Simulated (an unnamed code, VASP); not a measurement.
# Cross-check of ZnPbN2 between VASP and the unnamed code

Aim: how closely do two programs agree when they are given the same cell, functional and k mesh? The cell is invented: As first built, before any earlier steps moved the atoms (in the runner's words): it takes the ZnGeAs2 structure with some of its atoms replaced by other elements, volume scaled by an estimate. It may not be a known or stable phase. The cell is taken from a series of VASP runs on this material, whose earlier steps may have relaxed, scaled or displaced it; both programs get it as it stands. Other levels of theory on this material are compared in a session of their own. Valence electrons are named where the data sets of a main pair hold unlike numbers.

Program: the unnamed code. Level of theory: plane waves, with VASP 6.6.1 beside it; band structure at RPBE and band structure at RPBE, spin-orbit coupling. Results are calculated unless marked as measured.

### Step 1. Set-up

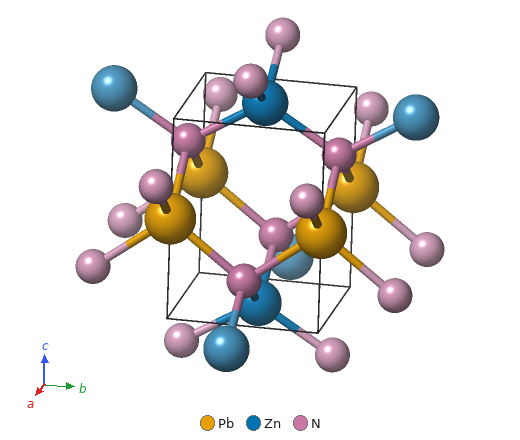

Start, viewed slightly off an axis; lead orange, zinc blue, nitrogen pink. Some periodic images of atoms are drawn too.

As a file:

```cif
data_structure
_symmetry_space_group_name_H-M 'P-4m2'
_symmetry_Int_Tables_number 115
_cell_length_a 3.5782
_cell_length_b 3.5782
_cell_length_c 4.8783
_cell_angle_alpha 90.000
_cell_angle_beta 90.000
_cell_angle_gamma 90.000
_cell_volume 62.46
loop_
_atom_site_label
_atom_site_type_symbol
_atom_site_symmetry_multiplicity
_atom_site_Wyckoff_symbol
_atom_site_fract_x
_atom_site_fract_y
_atom_site_fract_z
_atom_site_occupancy
Pb1 Pb 1 d 0.00000 0.00000 0.50000 1
Zn1 Zn 1 b 0.50000 0.50000 0.00000 1
N1 N 2 g 0.50000 0.00000 0.77578 1
```

### Step 2. VASP: band structure, RPBE

A single point gives forces, pressure and levels at one fixed geometry, so differences don't come from the geometry; what else differs is listed under the comparison.

Lines of VASP's logs that name or quote its potential files are left out.

Contents of INCAR:

```
SYSTEM = ZnPbN2
PREC = Accurate
ENCUT = 520
EDIFF = 1E-06
NELM = 100
ISMEAR = 0
SIGMA = 0.05
LREAL = .FALSE.
ALGO = Normal
GGA = RP
NBANDS = 32
LORBIT = 11
LWAVE = .FALSE.
LCHARG = .FALSE.
KPAR = 2
```

Contents of POSCAR:

```
ZnPbN2
1.0
    3.5782474918      0.0000000000      0.0000000000
    0.0000000000      3.5782474918      0.0000000000
    0.0000000000      0.0000000000      4.8782635182
Pb Zn N
1 1 2
Direct
    0.0000000000      0.0000000000      0.5000000000
    0.5000000000      0.5000000000      0.0000000000
    0.5000000000      0.0000000000      0.7757815908
    0.0000000000      0.5000000000      0.2242184092
```

Contents of KPOINTS:

```
Automatic mesh
0
Gamma
6 6 5
0 0 0
```

Contents of KPOINTS_OPT:

```
Line mode
16
Line-mode
Reciprocal
  0.00000000   0.00000000   0.00000000 GAMMA
  0.00000000   0.50000000   0.00000000 X

  0.00000000   0.50000000   0.00000000 X
  0.50000000   0.50000000   0.00000000 M

  0.50000000   0.50000000   0.00000000 M
  0.00000000   0.00000000   0.00000000 GAMMA

  0.00000000   0.00000000   0.00000000 GAMMA
  0.00000000   0.00000000   0.50000000 Z

  0.00000000   0.00000000   0.50000000 Z
  0.00000000   0.50000000   0.50000000 R

  0.00000000   0.50000000   0.50000000 R
  0.50000000   0.50000000   0.50000000 A

  0.50000000   0.50000000   0.50000000 A
  0.00000000   0.00000000   0.50000000 Z

  0.00000000   0.50000000   0.00000000 X
  0.00000000   0.50000000   0.50000000 R

  0.50000000   0.50000000   0.00000000 M
  0.50000000   0.50000000   0.50000000 A
```

PAW data sets: Pb_d, Zn and N (PBE family, release 64).

Launch:

```sh
mpirun -np 2 vasp_std
```

Numbers of over 12 decimals in the logs are rounded to 6 here.

Log:

```text
[banner, memory and clock lines left out]
running    2 mpi-ranks, on    1 nodes
 distrk:  each k-point on    1 cores,    2 groups
 distr:  one band on    1 cores,    1 groups

 POSCAR found type information on POSCAR PbZnN
 POSCAR found :  3 types and       4 ions
|                                                                             |
|               ----> ADVICE to this user running VASP <----                  |
|                                                                             |
|     You enforced a specific xc type in the INCAR file but a different       |
|     [... a line on the potential file left out ...]
|     I HOPE YOU KNOW WHAT YOU ARE DOING!                                     |
|                                                                             |

 LDA part: xc-table for (Slater+PW92), standard interpolation
 POSCAR, INCAR and KPOINTS ok, starting setup
 FFT: planning ... GRIDC
 FFT: planning ... GRID_SOFT
 FFT: planning ... GRID
 WAVECAR not read
 entering main loop
       N       E                     dE             d eps       ncg     rms          rms(c)
DAV:   1     0.361686393274E+03    0.36169E+03   -0.16903E+04  1920   0.146E+03
DAV:   2     0.214961654385E+02   -0.34019E+03   -0.31413E+03  1936   0.386E+02
DAV:   3    -0.195900378543E+02   -0.41086E+02   -0.40023E+02  2272   0.134E+02
DAV:   4    -0.211172081353E+02   -0.15272E+01   -0.15230E+01  2240   0.270E+01
DAV:   5    -0.211511434634E+02   -0.33935E-01   -0.33932E-01  2552   0.451E+00    0.112E+01
DAV:   6    -0.176763050125E+02    0.34748E+01   -0.51203E+00  3504   0.598E+01    0.563E+00
DAV:   7    -0.178424725143E+02   -0.16617E+00   -0.24405E+00  2176   0.108E+01    0.344E+00
DAV:   8    -0.178407034818E+02    0.17690E-02   -0.23653E-01  2944   0.407E+00    0.116E+00
DAV:   9    -0.178277599055E+02    0.12944E-01   -0.32132E-02  2896   0.190E+00    0.427E-01
DAV:  10    -0.178275969746E+02    0.16293E-03   -0.10950E-02  2600   0.805E-01    0.210E-01
DAV:  11    -0.178283222382E+02   -0.72526E-03   -0.25541E-03  2192   0.459E-01    0.147E-01
DAV:  12    -0.178283058497E+02    0.16388E-04   -0.17687E-04  2192   0.140E-01    0.516E-02
DAV:  13    -0.178283099863E+02   -0.41366E-05   -0.23344E-05  2360   0.429E-02    0.266E-02
DAV:  14    -0.178283088124E+02    0.11739E-05   -0.29983E-06  2136   0.174E-02    0.667E-03
DAV:  15    -0.178283084949E+02    0.31750E-06   -0.50846E-07  1800   0.460E-03
   1 F= -.17828308E+02 E0= -.17828091E+02  d E =-.434903E-03
 Start KPOINTS_OPT (optional k-point list driver)
k-point batch [1-30\144]
       N       E                     dE             ncg
DAV:   1     0.656239706186E+04   -0.18585E+05     1952
DAV:   2    -0.330938005163E+04   -0.98718E+04     1936
DAV:   3    -0.442737873073E+04   -0.11180E+04     2280
DAV:   4    -0.446613003262E+04   -0.38751E+02     2256
DAV:   5    -0.446703483140E+04   -0.90480E+00     2528
DAV:   6    -0.446706728366E+04   -0.32452E-01     2288
DAV:   7    -0.446706962227E+04   -0.23386E-02     2936
DAV:   8    -0.446706963610E+04   -0.13830E-04     2024
DAV:   9    -0.446706963658E+04   -0.47423E-06     1608
[...]
k-point batch [121-144\144]
       N       E                     dE             ncg
DAV:   1     0.119415601525E+05   -0.27421E+05     1608
DAV:   2     0.409884936063E+04   -0.78427E+04     1608
DAV:   3     0.322907671832E+04   -0.86977E+03     1864
DAV:   4     0.320045776647E+04   -0.28619E+02     1776
DAV:   5     0.319977179300E+04   -0.68597E+00     2136
DAV:   6     0.319975292064E+04   -0.18872E-01     1808
DAV:   7     0.319975153530E+04   -0.13853E-02     2344
DAV:   8     0.319975152496E+04   -0.10341E-04     1472
DAV:   9     0.319975152466E+04   -0.30553E-06     1272
```

Parts of OUTCAR (step 2):

```text
ion  position               nearest neighbor table
   1  0.000  0.000  0.500-   3 2.24   4 2.24   4 2.24   3 2.24   2 3.51   2 3.51   2 3.51   2 3.51
                             2 3.51   2 3.51   2 3.51   2 3.51
   2  0.500  0.500  0.000-   3 2.10   4 2.10   3 2.10   4 2.10   1 3.51   1 3.51   1 3.51   1 3.51
                             1 3.51   1 3.51   1 3.51   1 3.51
   3  0.500  0.000  0.776-   2 2.10   2 2.10   1 2.24   1 2.24
   4  0.000  0.500  0.224-   2 2.10   2 2.10   1 2.24   1 2.24

  LATTYP: Found a simple tetragonal cell.
 ALAT       =     3.5782474918
 C/A-ratio  =     1.3633108189

 Subroutine GETGRP returns: Found  8 space group operations
 (whereof  8 operations were pure point group operations)

The static configuration has the point symmetry D_2d.

 Found     30 irreducible k-points:

   k-points           NKPTS =     30   k-points in BZ     NKDIM =     30   number of bands    NBANDS=     32

   dimension x,y,z NGX =    28 NGY =   28 NGZ =   36
   dimension x,y,z NGXF=    56 NGYF=   56 NGZF=   72

   ENCUT  =  520.0 eV  38.22 Ry    6.18 a.u.   6.65  6.65  9.07*2*pi/ulx,y,z

   NELECT =      36.0000    total number of electrons

 k-points in reciprocal lattice and weights: Automatic mesh
   0.00000000  0.00000000  0.00000000       0.006
   0.16666667  0.00000000  0.00000000       0.022
   0.33333333  0.00000000  0.00000000       0.022
   0.50000000  0.00000000  0.00000000       0.011
   0.16666667  0.16666667  0.00000000       0.022
   0.33333333  0.16666667  0.00000000       0.044
   0.50000000  0.16666667  0.00000000       0.022
   0.33333333  0.33333333  0.00000000       0.022
   0.50000000  0.33333333  0.00000000       0.022
[...]
0.50000000  0.33333333  0.40000000       0.044
   0.50000000  0.50000000  0.40000000       0.011

 average (electrostatic) potential at core
       1 -92.4516       2 -33.5755       3 -63.8195       4 -63.8195

 E-fermi :   4.3475

 k-point     1 :       0.0000    0.0000    0.0000
  band No.  band energies     occupation
    ...
     15       1.8282      2.00000
     16       3.3097      2.00000
     17       4.3247      1.48216
     18       4.3354      1.26902
     19       4.3354      1.26902
     20       7.3160      0.00000
     21       9.3477      0.00000
     22      12.3166      0.00000
     23      12.3166      0.00000
     24      13.3826      0.00000
    ...

 k-point     2 :       0.1667    0.0000    0.0000
  band No.  band energies     occupation
    ...
     14       1.2717      2.00000
     15       2.0504      2.00000
     16       2.5137      2.00000
     17       3.9910      2.00000
     18       4.2484      1.99495
     19       5.0073      0.00000
     20       7.9673      0.00000
     21       9.4575      0.00000
     22      11.9246      0.00000
     23      12.4549      0.00000
    ...

 k-point     3 :       0.3333    0.0000    0.0000
  band No.  band energies     occupation
    ...
     14       0.9848      2.00000
     15       1.3339      2.00000
     16       2.5891      2.00000
     17       2.9812      2.00000
     18       3.9711      2.00000
     19       5.9299      0.00000
     20       9.1081      0.00000
     21       9.2246      0.00000
     22      11.6062      0.00000
     23      12.6864      0.00000
    ...

  Total        0.0016298      0.0016298      0.0391674      0.0000000      0.0000000      0.0000000
  in kB        0.0418051      0.0418051      1.0046842      0.0000000      0.0000000      0.0000000
  external PRESSURE =       0.3627648 kB  Pullay stress =       0.0000000 kB

  energy-cutoff  :      520.00
  volume of cell :       62.46
      direct lattice vectors                 reciprocal lattice vectors
     3.578247492  0.000000000  0.000000000     0.279466415  0.000000000  0.000000000
     0.000000000  3.578247492  0.000000000     0.000000000  0.279466415  0.000000000
     0.000000000  0.000000000  4.878263518     0.000000000  0.000000000  0.204990976

 POSITION                                       TOTAL-FORCE (eV/Angst)
 -----------------------------------------------------------------------------------
      0.00000      0.00000      2.43913         0.000000      0.000000      0.000000
      1.78912      1.78912      0.00000         0.000000     -0.000000      0.000000
      1.78912      0.00000      3.78447        -0.000000      0.000000      0.001490
      0.00000      1.78912      1.09380         0.000000      0.000000     -0.001490
 -----------------------------------------------------------------------------------
    total drift:                                0.000000      0.000000     -0.000000

  FREE ENERGIE OF THE ION-ELECTRON SYSTEM (eV)
  ---------------------------------------------------
  free  energy   TOTEN  =       -17.8283084949 eV

  energy  without entropy=      -17.8278735917  energy(sigma->0) =      -17.82809104

 total charge
# of ion       s       p       d       tot
------------------------------------------
    1        1.199   0.877   9.927  12.003
    2        0.489   0.460   9.818  10.767
    3        1.278   2.311   0.000   3.588
    4        1.278   2.311   0.000   3.588
--------------------------------------------------
tot          4.243   5.959  19.745  29.947

[... 3 further parts left out ...]
```

Spin-orbit coupling is off here; with elements this heavy it splits and shifts levels by tenths of an eV or more.

### Step 3. The unnamed code: band structure, RPBE

The unnamed code runs on its default PAW (the set named soft_2) files.

The same cell, functional, mesh and smearing now go to the unnamed code, which takes its cutoff from its data sets.

Contents of input.yaml:

```yaml
crystal:
  lattice:
    - [3.5782474918, 0.0, 0.0]
    - [0.0, 3.5782474918, 0.0]
    - [0.0, 0.0, 4.8782635182]
  atoms:
    - { symbol: Pb, position: [0.0, 0.0, 0.5] }
    - { symbol: Zn, position: [0.5, 0.5, 0.0] }
    - { symbol: "N", position: [0.5, 0.0, 0.7757815908] }
    - { symbol: "N", position: [0.0, 0.5, 0.2242184092] }
hamiltonian:
  xc: rpbe
  pseudopotentials: { kind: paw }
kpoints:
  mp_grid: { grid: [6, 6, 5] }
  band_path:
    path:
      - [0.0, 0.0, 0.0]
      - [0.0, 0.13333, 0.0]
      - [0.0, 0.3, 0.0]
      - [0.0, 0.46667, 0.0]
      - [0.1, 0.5, 0.0]
      - [0.26667, 0.5, 0.0]
      - [0.43333, 0.5, 0.0]
      - [0.43333, 0.43333, 0.0]
      - [0.26667, 0.26667, 0.0]
      - [0.1, 0.1, 0.0]
      - [0.0, 0.0, 0.03333]
      - [0.0, 0.0, 0.2]
      - [0.0, 0.0, 0.36667]
      - [0.0, 0.0, 0.5]
      - [0.0, 0.16667, 0.5]
      - [0.0, 0.3, 0.5]
      - [0.0, 0.46667, 0.5]
      - [0.1, 0.5, 0.5]
      - [0.26667, 0.5, 0.5]
      - [0.43333, 0.5, 0.5]
      - [0.43333, 0.43333, 0.5]
      - [0.26667, 0.26667, 0.5]
      - [0.1, 0.1, 0.5]
      - [0.0, 0.5, 0.03333]
      - [0.0, 0.5, 0.2]
      - [0.0, 0.5, 0.36667]
      - [0.5, 0.5, 0.0]
      - [0.5, 0.5, 0.16667]
      - [0.5, 0.5, 0.33333]
      - [0.5, 0.5, 0.5]
    npoints: 1
scf:
  occupations: { method: gaussian, width: 0.05 }
  n_extra_bands: 8
output:
  forces: true
  stress: true
  eigenvalues: true
```

Launch:

```sh
dft run input.yaml --threads 2 --pin off --max-ram 4608MiB --backend cpu --events-out ev --progress --plain --runs-dir out
```

Log:

```text
scf.n_extra_bands = 8 over 18 filled bands (N_el = 36.0): the run solves 26 bands
Engine: dft, aarch64-unknown-linux-gnu
Pseudopotentials: kind: paw
Pseudopotential: Pb, paw, valence charge 14, recommended cutoff 420 eV (normal), Pb.paw
Pseudopotential: Zn, paw, valence charge 12, recommended cutoff 420 eV (normal), Zn.paw
Pseudopotential: N, paw, valence charge 5, recommended cutoff 420 eV (normal), N.paw
Functional definition: RPBE
  parameter kappa = 0.804
  parameter beta = 0.066725
  exchange = rpbe_x(kappa = kappa, mu = beta*pi^2/3)
  correlation = pbe_c(beta = beta)
Crystal: 4 atoms, lattice volume = 62.461 Å³
Basis set: ecut = 420 eV, 1205 PW (Γ), exchange–correlation on 48×48×72 points (8 copies of the dense FFT grid, shifted against one another)
Bands: 26, of which v1, the nominal top of the filled ones, is band 18 counted from 1 (17 counted from 0)
Symmetry: 8 space group operations
Space group: P-4m2 (ITA 115), of the structure as read, at distance tolerance 4.0e-5 Å
k-points: 30 of 180 (time reversal used)
Non-local potential: Pb, projectors of the file, l = 0: 2, l = 1: 2, l = 2: 2, l = 3: 2
Non-local potential: Zn, projectors of the file, l = 0: 2, l = 1: 2, l = 2: 3, l = 3: 1
Non-local potential: N, projectors of the file, l = 0: 2, l = 1: 2, l = 2: 1
PAW form: soft (Blöchl's): semilocal exchange-correlation on the pseudo side does not see the compensation charge
PAW frozen core: Pb, regenerated for the run's functional, and the local potential with it (the file was generated under x = pbe(κ = 0.804, μ = 0.219515), c = pbe(β = 0.066725))
PAW frozen core: Zn, regenerated for the run's functional, and the local potential with it (the file was generated under x = pbe(κ = 0.804, μ = 0.219515), c = pbe(β = 0.066725))
PAW frozen core: N, regenerated for the run's functional, and the local potential with it (the file was generated under x = pbe(κ = 0.804, μ = 0.219515), c = pbe(β = 0.066725))
PAW one-centre angular grid: Pb, 590 points (default); XC on 64 Gauss nodes
PAW one-centre angular grid: Zn, 590 points (default); XC on 64 Gauss nodes
PAW one-centre angular grid: N, 110 points (default); XC on 64 Gauss nodes
Initial density: superposition of atomic densities (neutral atoms: chi_scale 0, normalization atom), corrected by the library's trained network
Initial wavefunctions: pseudopotential atomic-orbital guess
Functional: x = rpbe, c = pbe(β = 0.066725)
SCF iter   1: F=—  HF=-16015.132117 eV  |F-HF|=—  |Δ(HF+E_count)|=         —  Δρ=4.89e-3  dr2=9.85e-3  ethr=1.77e-3  ⟨swp⟩=6.0  Hψ=3856  notcnv=0  defer=2
preconditioner: auto → Resta (q_TF=auto, 2.489 Å⁻¹)  ε∞=4.3  [insulator: Δε(μ)=0.692 eV  Ē_g=15.449 eV  σ=0.050 eV  W_gap=0.62  n_scr=18 (ndim 8)  ℏωp=28.2 eV  f_vac=0.010  D(μ)=0.35/eV (n_scr^D=0)  ε∞_Penn≈4.3]
SCF iter   2: F=—  HF=-16015.129568 eV  |F-HF|=—  |Δ(HF+E_count)|=   2.55e-3  Δρ=1.83e-3  dr2=2.24e-3  ethr=2.74e-5  ⟨swp⟩=2.0  Hψ=1497  notcnv=0  defer=49
SCF iter   3: F=—  HF=-16015.129272 eV  |F-HF|=—  |Δ(HF+E_count)|=   2.96e-4  Δρ=1.10e-3  dr2=8.13e-4  ethr=6.21e-6  ⟨swp⟩=2.0  Hψ=871  notcnv=0  defer=49
SCF iter   4: F=—  HF=-16015.129178 eV  |F-HF|=—  |Δ(HF+E_count)|=   9.41e-5  Δρ=2.13e-4  dr2=2.29e-5  ethr=2.26e-6  ⟨swp⟩=2.8  Hψ=1115  notcnv=0  defer=49
SCF iter   5: F=—  HF=-16015.129111 eV  |F-HF|=—  |Δ(HF+E_count)|=   6.71e-5  Δρ=7.44e-5  dr2=4.11e-6  ethr=6.35e-8  ⟨swp⟩=2.0  Hψ=1043  notcnv=0  defer=49
SCF iter   6: F=—  HF=-16015.129118 eV  |F-HF|=—  |Δ(HF+E_count)|=   6.94e-6  Δρ=1.60e-5  dr2=1.46e-7  ethr=1.14e-8  ⟨swp⟩=2.0  Hψ=1109  notcnv=0  defer=49
SCF iter   7: F=-16015.129118 eV  HF=-16015.129118 eV  |F-HF|=3.57e-8  |Δ(HF+E_count)|=   5.10e-7  Δρ=4.69e-6  dr2=1.47e-8  ethr=2.78e-10  ⟨swp⟩=9.6  Hψ=4287  notcnv=0
SCF 1 converged in 7 iterations: F = -16015.129118 eV  dr2 = 1.47e-8
  greatest PAW one-centre occupation: 0.984 electrons in one spin orbital (limit 2), on the Zn atom at site 1 (counted from 0), in its partial waves of l = 2
NSCF: frozen V_eff on 30 k-points
SCF converged after 7 iterations
Free energy (F): -16015.129118 eV
Harris-Foulkes:  -16015.129118 eV  (|F-HF|=3.57e-8)
Internal energy: -16015.128682 eV  (E = F + TS)
E sigma→0 (E₀):  -16015.128900 eV
Entropy (-TS):   -0.000436 eV (-0.109 meV/atom)
Fermi energy:    8.741496 eV
--- Per-component energies (eV) ---
  E_band       = 8.743232
  E_kinetic    = 674.252628
  E_local      = -3152.182435  (includes V_loc(G=0)·N_el)
  E_nonlocal   = 1058.554829
  E_hartree    = 1269.535876
  E_xc         = -474.242962
  E_vxc        = -330.447025  (∫ρ·V_xc dr)
  E_paw        = -12518.310459  (= ΣΔE_a)
  E_vpaw       = -780.501488  (= ΣTr[D̂ρ^β])
  E_aug_tail   = -0.000183  (compensation charges beyond the density's cutoff)
  E_ewald      = -2872.703475
  E_core_change = -0.032501  (= ΣΔE_core)
  E_smearing   = -0.000436  (= −TS)
  E_closure    = 0.000000  (closes the sum)
  Σ components = -16015.129118   (vs F -16015.129118, Δ=0.00e0)
--- Forces (eV/Å), atoms counted from 1 ---
  atom   1  Pb     0.00000000    -0.00000000    -0.00000000
  atom   2  Zn     0.00000000    -0.00000000    -0.00000000
  atom   3  N     -0.00000000     0.00000000     0.02255301
  atom   4  N     -0.00000000     0.00000000    -0.02255301
  max |Σ_I F_I| component: 1.60e-16 eV/Å
--- Stress (GPa, compression-positive) ---
       -0.274771       0.000000       0.000000
        0.000000      -0.274771      -0.000000
        0.000000      -0.000000      -0.127109
  P = ⅓ Tr σ = -0.2256 GPa (-2.256 kbar)
--- Band table (eV; the first three rows and the last of 30) ---
  k-point 0: bands = [... 14 lower, 6.2261, 7.7176, 8.7206, 8.7285, 8.7285, 11.7217, 13.7555, 16.7229, ... 4 higher]
  k-point 1: bands = [... 14 lower, 6.4383, 7.1179, 8.4843, 8.4843, 9.4447, 11.8154, 13.8436, 16.7764, ... 4 higher]
  k-point 2: bands = [... 14 lower, 6.9520, 6.9520, 7.9186, 7.9186, 10.4410, 11.7394, 14.2469, 15.5876, ... 4 higher]
  k-point 29: bands = [... 14 lower, 5.6569, 5.6569, 5.7365, 6.6556, 11.9227, 13.4847, 13.4847, 16.6452, ... 4 higher]
```

The job ended after 7.1 s (2 threads of Arm Neoverse N1, shared host; peak memory 0.37 GiB; 13 s of CPU time).

In the SCF lines HF is the Harris–Foulkes energy and dr2 the Hartree energy of the density residual, in eV; the loop may stop once dr2 is under the threshold and the program's other checks hold. Hψ counts applications of the Hamiltonian.

(Continued in part 2 of 2.)

[Lines on the potential files, build, host, timing and source positions are cut from VASP's logs without a mark.]

[Logs are printed without paths, hosts, clocks, repeated set-up lines and the standing remarks that a program may print on its own settings, such as how far it seeks lower states.]

[Hosts, paths, dates, database ids (printed as entryN), source tags and the programs' standing remarks are cut or masked in the printed files.]
